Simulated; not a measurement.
# ClH₃MoN₂O: single points with varied inputs

How do the results and run time of ClH₃MoN₂O respond when the settings are drawn wide?

Method: the settings change from run to run; program: unnamed code, Gaussian basis.

### 1 The geometry

The geometry comes from an earlier relaxation with PBE0-D4 in a triple-zeta def2 set; it is a stationary point, not always the lowest conformer. Mo takes a core potential in def2 sets; no spin-orbit term is included.

SMILES `[NH]=[Mo](=[NH])([OH])[Cl]`, 8 atoms, charge 0, spin multiplicity 1.

Atoms are counted from 1 here; the program's logs count them from 0.

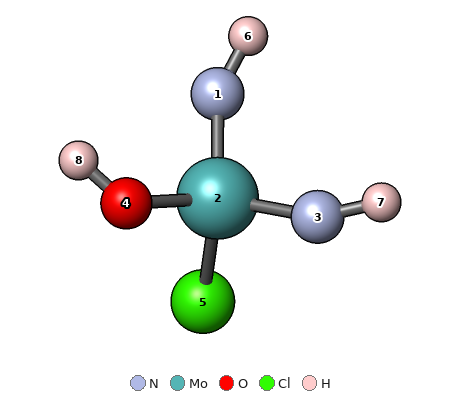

The structure; nitrogen light blue, molybdenum teal, oxygen red, chlorine green, hydrogen pink; atoms are numbered from 1 in the order of the file.

Coordinates:

```
atom    x (Å)    y (Å)    z (Å)
  N1  -1.0652   0.8036   0.6623
 Mo2   0.0700   0.0171  -0.3621
  N3   1.6393   0.0958   0.3307
  O4  -0.3962  -1.7997  -0.5170
 Cl5   0.1086   1.1362  -2.3497
  H6  -1.3010   1.3603   1.4736
  H7   2.3263   0.4068   1.0039
  H8  -1.2896  -2.0771  -0.2975
```

### 2 RPBE/def2-SVPD

Options: finite nuclei, a point charge of 0.50 e beside it.

File in.yaml:

```yaml
crystal:
  periodic: [false, false, false]
  atoms:
    - {symbol: N, position_ang: [-1.065226, 0.803638, 0.662345]}
    - {symbol: Mo, position_ang: [0.069973, 0.017065, -0.362096]}
    - {symbol: N, position_ang: [1.639314, 0.095836, 0.330713]}
    - {symbol: O, position_ang: [-0.396230, -1.799731, -0.517031]}
    - {symbol: Cl, position_ang: [0.108553, 1.136207, -2.349677]}
    - {symbol: H, position_ang: [-1.301047, 1.360272, 1.473575]}
    - {symbol: H, position_ang: [2.326307, 0.406786, 1.003937]}
    - {symbol: H, position_ang: [-1.289643, -2.077074, -0.297466]}
basis:
  gaussian: {orbitals: def2-SVPD, nuclear_model: gaussian, point_charges: [{charge: 0.50, position_ang: [5.012, -0.237, -0.023]}]}
hamiltonian: {xc: {name: RPBE}}
output: {forces: true}
```

On the command line:

```bash
$ dft run in.yaml --threads 4 --pin off --events-out ev --progress --plain --max-ram 10444MiB
```

Log (excerpt; [...] marks lines left out):

```text
Functional definition: RPBE
  name "RPBE"
  cite "Hammer, Hansen & Nørskov, Phys. Rev. B 59, 7413 (1999) doi:10.1103/PhysRevB.59.7413"
  cite "Perdew, Burke & Ernzerhof, Phys. Rev. Lett. 77, 3865 (1996) doi:10.1103/PhysRevLett.77.3865"
[...]
1309 factors; their error is unknown
[...]
mean field -19451.29284489 eV, -714.8218274899 hartree, gradient 4.3e-5 eV, S^2 0.000000; 0 other end points of the search recorded, 0 dependent functions left out
[...]
reference -19451.29290340 eV, -714.8218296402 hartree; 28, 28 occupied and 120, 120 virtual orbitals, 1309 factors
Total energy: -19451.29290340 eV, -714.8218296402 hartree
Atom 0 at    -1.065226     0.803638     0.662345 Å, force    -0.496101     0.208740     0.293393 eV/Å
Atom 1 at     0.069973     0.017065    -0.362096 Å, force    -0.861882    -0.190986    -0.979261 eV/Å
Atom 2 at     1.639314     0.095836     0.330713 Å, force     1.610797    -0.156959     0.380839 eV/Å
Atom 3 at    -0.396230    -1.799731    -0.517031 Å, force     0.451795    -0.483863    -0.187598 eV/Å
Atom 4 at     0.108553     1.136207    -2.349677 Å, force     0.031485     0.325655    -0.569766 eV/Å
Atom 5 at    -1.301047     1.360272     1.473575 Å, force    -0.227059     0.340191     0.473205 eV/Å
Atom 6 at     2.326307     0.406786     1.003937 Å, force     0.193089     0.259261     0.500271 eV/Å
Atom 7 at    -1.289643    -2.077074    -0.297466 Å, force    -0.654079    -0.273348     0.156459 eV/Å
Dipole moment:    -0.438892     0.011590     0.579100 e Å
```

It took 1.6 s on 4 threads of Arm Neoverse V2, shared host.

Largest force 1.663 eV/Å, dipole 3.49 D.

### 3 HF/STO-3G

This run has charge +1, multiplicity 2, coordinates scaled by 0.92, the search for lower states set to full.

File in.yaml:

```yaml
crystal:
  periodic: [false, false, false]
  atoms:
    - {symbol: N, position_ang: [-0.980008, 0.739347, 0.609357]}
    - {symbol: Mo, position_ang: [0.064375, 0.015700, -0.333128]}
    - {symbol: N, position_ang: [1.508169, 0.088169, 0.304256]}
    - {symbol: O, position_ang: [-0.364531, -1.655752, -0.475669]}
    - {symbol: Cl, position_ang: [0.099869, 1.045310, -2.161703]}
    - {symbol: H, position_ang: [-1.196963, 1.251451, 1.355689]}
    - {symbol: H, position_ang: [2.140202, 0.374243, 0.923622]}
    - {symbol: H, position_ang: [-1.186472, -1.910908, -0.273669]}
basis:
  gaussian: {orbitals: STO-3G}
total_charge: 1
magnetization: {spin_polarized: true, initial_magnetization: 1}
hamiltonian: {xc: {name: HF}}
scf: {lower_state_search: full}
output: {forces: true}
```

Same command.

Log (excerpt; [...] marks lines left out):

```text
Functional definition: HF
  name "HF"
  cite "Fock, Z. Phys. 61, 126 (1930) doi:10.1007/BF01340294"
  parent pbe
[...]
681 factors; integrals over basis functions are off by at most 5.5e-4 eV
[...]
mean field -124448.47233419 eV, -4573.3970040774 hartree, gradient 1.7e-5 eV, S^2 1.064859; 10 other end points of the search recorded, 0 dependent functions left out
[...]
reference -124448.47233419 eV, -4573.3970040774 hartree; 42, 41 occupied and 12, 13 virtual orbitals, 681 factors
Total energy: -124448.47233419 eV, -4573.3970040774 hartree
Atom 0 at    -0.980008     0.739347     0.609357 Å, force    -3.431732     1.963102     3.884155 eV/Å
Atom 1 at     0.064375     0.015700    -0.333128 Å, force    -4.672244    -7.652398   -14.298019 eV/Å
Atom 2 at     1.508169     0.088169     0.304256 Å, force     5.992583     0.294422     3.535929 eV/Å
Atom 3 at    -0.364531    -1.655752    -0.475669 Å, force     6.555300     0.166454    -1.943455 eV/Å
Atom 4 at     0.099869     1.045310    -2.161703 Å, force     0.060668     2.161926    -3.858012 eV/Å
Atom 5 at    -1.196963     1.251451     1.355689 Å, force    -3.528195     4.733076     6.065233 eV/Å
Atom 6 at     2.140202     0.374243     0.923622 Å, force     6.830302     1.710737     4.773419 eV/Å
Atom 7 at    -1.186472    -1.910908    -0.273669 Å, force    -7.806682    -3.377319     1.840751 eV/Å
Dipole moment:    -0.127848    -0.074537     1.121941 e Å
```

It took 3.9 s on 4 threads of Arm Neoverse V2, shared host.

Largest force 16.877 eV/Å, ⟨S²⟩ 1.065. The spin excess of 0.31 shows a contaminated determinant.

### 4 PBE-QIDH/def2-mTZVP

File in.yaml:

```yaml
crystal:
  periodic: [false, false, false]
  atoms:
    - {symbol: N, position_ang: [-1.065226, 0.803638, 0.662345]}
    - {symbol: Mo, position_ang: [0.069973, 0.017065, -0.362096]}
    - {symbol: N, position_ang: [1.639314, 0.095836, 0.330713]}
    - {symbol: O, position_ang: [-0.396230, -1.799731, -0.517031]}
    - {symbol: Cl, position_ang: [0.108553, 1.136207, -2.349677]}
    - {symbol: H, position_ang: [-1.301047, 1.360272, 1.473575]}
    - {symbol: H, position_ang: [2.326307, 0.406786, 1.003937]}
    - {symbol: H, position_ang: [-1.289643, -2.077074, -0.297466]}
basis:
  gaussian: {orbitals: def2-mTZVP}
hamiltonian: {xc: {name: PBE-QIDH}}
output: {forces: true}
```

Launched as before.

Log (excerpt; [...] marks lines left out):

```text
Functional definition: PBE-QIDH
  name "PBE-QIDH"
  cite "Brémond, Sancho-García, Pérez-Jiménez & Adamo, J. Chem. Phys. 141, 031101 (2014) doi:10.1063/1.4890314"
  cite "Perdew, Burke & Ernzerhof, Phys. Rev. Lett. 77, 3865 (1996) doi:10.1103/PhysRevLett.77.3865"
[...]
1192 factors; integrals over basis functions are off by at most 9.7e-4 eV
[...]
mean field -19429.02654426 eV, -714.0035560342 hartree, gradient 9.6e-6 eV, S^2 0.000000; 0 other end points of the search recorded, 0 dependent functions left out
8 core orbitals not correlated: weight in the atoms' cores, before any rotation towards them, 1.000 or more for the frozen orbitals, at most 0.000 for the correlated occupied ones
reference -19429.02656242 eV, -714.0035567016 hartree; 20, 20 occupied and 98, 98 virtual orbitals, 1192 factors
second order -35.94584595 eV of doubles, -0.00000000 eV of singles
[...]
Total energy: -19441.00851107 eV, -714.4438851928 hartree
Atom 0 at    -1.065226     0.803638     0.662345 Å, force    -0.702072     0.504661     0.593257 eV/Å
Atom 1 at     0.069973     0.017065    -0.362096 Å, force    -0.288933    -0.334861    -0.859990 eV/Å
Atom 2 at     1.639314     0.095836     0.330713 Å, force     0.989447     0.035568     0.393555 eV/Å
Atom 3 at    -0.396230    -1.799731    -0.517031 Å, force    -0.002795    -0.570412    -0.001234 eV/Å
Atom 4 at     0.108553     1.136207    -2.349677 Å, force     0.031376     0.267031    -0.348137 eV/Å
Atom 5 at    -1.301047     1.360272     1.473575 Å, force    -0.006611     0.045935     0.102589 eV/Å
Atom 6 at     2.326307     0.406786     1.003937 Å, force     0.062194     0.035642     0.095209 eV/Å
Atom 7 at    -1.289643    -2.077074    -0.297466 Å, force    -0.082607     0.016435     0.024750 eV/Å
Dipole moment:    -0.150037     0.043445     0.788467 e Å
```

It took 6 s on 4 threads of Arm Neoverse V2, shared host; peak memory 0.47 GiB.

Largest force 1.065 eV/Å, dipole 3.86 D.

### 5 PBE0-DH/def2-mTZVPP

This run has charge +1, multiplicity 2, atoms shaken by 0.03 Å, a grid of angular degree 11.

File in.yaml:

```yaml
crystal:
  periodic: [false, false, false]
  atoms:
    - {symbol: N, position_ang: [-1.108842, 0.808443, 0.699611]}
    - {symbol: Mo, position_ang: [0.054165, 0.003706, -0.416448]}
    - {symbol: N, position_ang: [1.573124, 0.090454, 0.356339]}
    - {symbol: O, position_ang: [-0.370074, -1.711624, -0.496968]}
    - {symbol: Cl, position_ang: [0.101764, 1.130709, -2.361183]}
    - {symbol: H, position_ang: [-1.286828, 1.389869, 1.402527]}
    - {symbol: H, position_ang: [2.327667, 0.420372, 1.014099]}
    - {symbol: H, position_ang: [-1.314938, -2.076826, -0.253707]}
basis:
  gaussian: {orbitals: def2-mTZVPP, final_grid: {core_spheres: 5, valence_spheres: 4, degree: 11}}
total_charge: 1
magnetization: {spin_polarized: true, initial_magnetization: 1}
hamiltonian: {xc: {name: PBE0-DH}}
output: {forces: true}
```

The command is unchanged.

Log (excerpt; [...] marks lines left out):

```text
Functional definition: PBE0-DH
  name "PBE0-DH"
  cite "Brémond & Adamo, J. Chem. Phys. 135, 024106 (2011) doi:10.1063/1.3604569"
  cite "Perdew, Burke & Ernzerhof, Phys. Rev. Lett. 77, 3865 (1996) doi:10.1103/PhysRevLett.77.3865"
[...]
1412 factors; integrals over basis functions are off by at most 1.1e-3 eV
[...]
mean field -19431.61625068 eV, -714.0987259899 hartree, gradient 6.9e-6 eV, S^2 0.939052; 8 other end points of the search recorded, 0 dependent functions left out
8 core orbitals not correlated: weight in the atoms' cores, before any rotation towards them, 1.000 or more for the frozen orbitals, at most 0.000 for the correlated occupied ones
reference -19431.61627659 eV, -714.0987269420 hartree; 20, 19 occupied and 119, 120 virtual orbitals, 1412 factors
second order -39.06223719 eV of doubles, -0.00000000 eV of singles
[...]
Total energy: -19436.49905624 eV, -714.2781657844 hartree
Atom 0 at    -1.108842     0.808443     0.699611 Å, force     1.983481    -2.991171    -2.588387 eV/Å
Atom 1 at     0.054165     0.003706    -0.416448 Å, force     0.140147     2.122162    -2.195516 eV/Å
Atom 2 at     1.573124     0.090454     0.356339 Å, force     0.756495     1.269396     2.307440 eV/Å
Atom 3 at    -0.370074    -1.711624    -0.496968 Å, force    -3.454695    -3.668648     0.504745 eV/Å
Atom 4 at     0.101764     1.130709    -2.361183 Å, force     0.068651    -0.248419     0.317347 eV/Å
Atom 5 at    -1.286828     1.389869     1.402527 Å, force    -1.600004     3.450617     3.670835 eV/Å
Atom 6 at     2.327667     0.420372     1.014099 Å, force    -0.625816    -0.749670    -1.255277 eV/Å
Atom 7 at    -1.314938    -2.076826    -0.253707 Å, force     2.731741     0.815734    -0.761186 eV/Å
Dipole moment:    -0.185498     0.032693     0.842013 e Å
```

Wall time 18 s (4 threads of Arm Neoverse V2, shared host); peak memory 0.88 GiB.

Largest force 5.286 eV/Å, ⟨S²⟩ 0.939. The spin excess of 0.19 shows a contaminated determinant.

### 6 B97/cc-pVTZ-DK

File in.yaml:

```yaml
crystal:
  periodic: [false, false, false]
  atoms:
    - {symbol: N, position_ang: [-1.065226, 0.803638, 0.662345]}
    - {symbol: Mo, position_ang: [0.069973, 0.017065, -0.362096]}
    - {symbol: N, position_ang: [1.639314, 0.095836, 0.330713]}
    - {symbol: O, position_ang: [-0.396230, -1.799731, -0.517031]}
    - {symbol: Cl, position_ang: [0.108553, 1.136207, -2.349677]}
    - {symbol: H, position_ang: [-1.301047, 1.360272, 1.473575]}
    - {symbol: H, position_ang: [2.326307, 0.406786, 1.003937]}
    - {symbol: H, position_ang: [-1.289643, -2.077074, -0.297466]}
basis:
  gaussian: {orbitals: cc-pVTZ-DK}
hamiltonian: {xc: {name: B97}}
```

The command is unchanged.

Log (excerpt; [...] marks lines left out):

```text
Functional definition: B97
  name "B97"
  cite "Becke, J. Chem. Phys. 107, 8554 (1997) doi:10.1063/1.475007"
[...]
      + integral(e_c_pw_opposite_spin*poly(b97_u_opposite, cos0, cos1, cos2))
1658 factors; their error is unknown
[...]
mean field -127802.26836783 eV, -4696.6467350290 hartree, gradient 2.0e-5 eV, S^2 0.000000; 0 other end points of the search recorded, 0 dependent functions left out
reference -127802.26841394 eV, -4696.6467367234 hartree; 42, 42 occupied and 201, 201 virtual orbitals, 1658 factors
Total energy: -127802.26841394 eV, -4696.6467367234 hartree
Relativity: scalar
```

Run time: 8 s. Hardware: 4 threads of Arm Neoverse V2, shared host; peak memory 0.8 GiB.

[end of part 1 of 2]
